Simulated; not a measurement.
# Reflectivity of CdI₂

CdI₂, trigonal, space group P3̄m1 (No. 164), a = 4.244 Å and c = 6.859 Å. The program computed the response with PBE, from independent transitions between the bands, on a mesh of 6 × 6 × 2 k-points, with Gaussian lines of 0.25 eV full width. The curve follows from the dielectric function for the field along the optic axis.

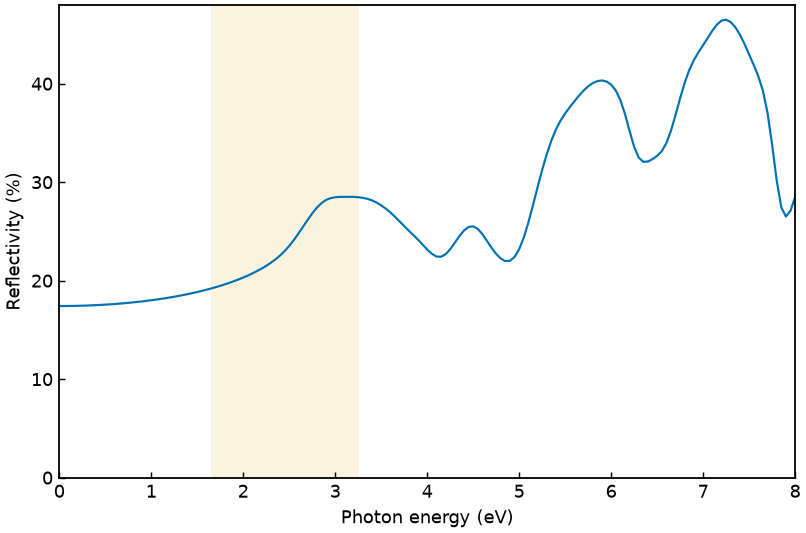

At normal incidence a surface in air reflects 20.3 % of light of 2.0 eV. In the range shown reflectivity peaks at 7.2 eV with 46 %. Visible light is shaded.

Small bumps, above all near the onset, can be left over from the k-mesh. The attraction between electron and hole is left out; it would move strength to lower energies. Local fields are left out too. The smallest gap of all, 2.40 eV on the mesh, is indirect; the weak absorption that sets in there needs phonons and is missing here. PBE as a rule gives too small gaps, so direct absorption probably starts at a higher energy in the real crystal. Spin–orbit coupling, sizeable for I, isn't included.

Measured cost: 17 s on 4 threads of Intel Xeon 6975P-C (Granite Rapids), shared host (SCF and optical response, PBE, CdI2, 3 atoms, k-mesh 6×6×4, cutoff 420 eV, dense mesh 6×6×2).
